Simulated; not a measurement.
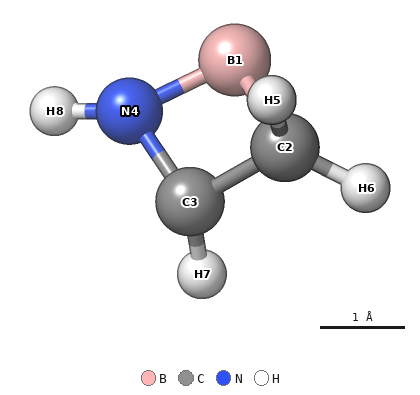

Figure 1. The structure (ball-and-stick view, seen at a tilt; atoms are numbered from 1 in the order of the input).

**Single-point calculation of C2H4BN**

The run: single-point calculation of C2H4BN. Method and program: RKS wB97M-V/def2-TZVPP.

The geometry comes from this level: PBE0-D4/def2-TZVP.

**Input file**
```yaml
crystal:
  periodic: [false, false, false]
  atoms:
    - {symbol: B, position_ang: [-0.795055, 0.427180, -0.279801]}
    - {symbol: C, position_ang: [0.442597, 0.941496, 0.730563]}
    - {symbol: C, position_ang: [0.746806, -0.416468, 0.368364]}
    - {symbol: N, position_ang: [-0.515585, -0.915260, 0.045004]}
    - {symbol: H, position_ang: [-0.090676, 1.106532, 1.662529]}
    - {symbol: H, position_ang: [1.155202, 1.723435, 0.493246]}
    - {symbol: H, position_ang: [1.584328, -0.625859, -0.301581]}
    - {symbol: H, position_ang: [-0.770130, -1.849548, -0.216890]}
basis:
  gaussian: {orbitals: def2-TZVPP}
hamiltonian: {xc: {name: wB97M-V}}
```

Machine: 2 threads of Arm Neoverse V1, 23 GiB of memory available, shared host.

Launch command:
```bash
dft run in.yaml --threads 2 --pin off --events-out ev --progress --plain --max-ram 4352MiB
```

**The program's output**
```
Functional definition: wB97M-V
  name "wB97M-V"
  cite "Mardirossian & Head-Gordon, J. Chem. Phys. 144, 214110 (2016) doi:10.1063/1.4952647"
  cite "Becke, J. Chem. Phys. 107, 8554 (1997) doi:10.1063/1.475007"
  cite "Vydrov & Van Voorhis, J. Chem. Phys. 133, 244103 (2010) doi:10.1063/1.3521275"
  # Of w^i u^j: cxij and so on, Table III.
  parameter omega = 0.3/bohr
  parameter cx = 0.15
  parameter cx01 = 1.007
  parameter cx10 = 0.259
  parameter css00 = 0.443
  parameter css04 = -1.437
  parameter css10 = -4.535
  parameter css20 = -3.390
  parameter css43 = 4.278
  parameter cos00 = 1.000
  parameter cos10 = 1.358
  parameter cos20 = 2.924
  parameter cos21 = -8.812
  parameter cos60 = -1.390
  parameter cos61 = 9.142
  parameter b = 6.0
  parameter c = 0.01
  gx(w, u) = 1 - cx + cx01*u + cx10*w
  gss(w, u) = css00 + css04*u^4 + css10*w + css20*w^2 + css43*w^4*u^3
  gos(w, u) = cos00 + cos10*w + (cos20 + cos21*u)*w^2 + (cos60 + cos61*u)*w^6
  exchange = spin_sum(e_x_unif_sr(omega)*gx(b97_w, b97_u_x)) + cx*exact_x_sr(omega) + exact_x_lr(omega)
  correlation = spin_sum(e_c_pw_mod_same_spin*gss(b97_w, b97_u_same))
      + integral(e_c_pw_mod_opposite_spin*gos(b97_w_opposite, b97_u_opposite)) + vv10(b, c)
920 factors; their error is unknown
238 factors; integrals over basis functions are off by at most 9.8e-6 eV
mean field evaluation 1: about -4296.7468 eV, gradient 4.9e1 eV
mean field evaluation 2: about -4296.9083 eV, gradient 4.9e1 eV
mean field evaluation 4: about -4301.9904 eV, gradient 3.1e0 eV
mean field evaluation 8: about -4302.0222 eV, gradient 1.5e-1 eV
mean field evaluation 16: about -4302.0128 eV, gradient 1.9e-4 eV
mean field -4302.01275970 eV, -158.0960529099 hartree, gradient 6.7e-5 eV, S^2 0.000000; 0 other end points of the search recorded, 0 dependent functions left out
reference -4302.01280329 eV, -158.0960545121 hartree; 14, 14 occupied and 166, 166 virtual orbitals, 920 factors
Total energy: -4302.01280329 eV, -158.0960545121 hartree
```

**Key numbers**

```csv
quantity,value
outcome,converged
total energy,−4302.0128 eV
SCF solution under orbital rotations,stable
wall time,8 s (CPU time 15 s)
peak memory,0.42 GiB
```
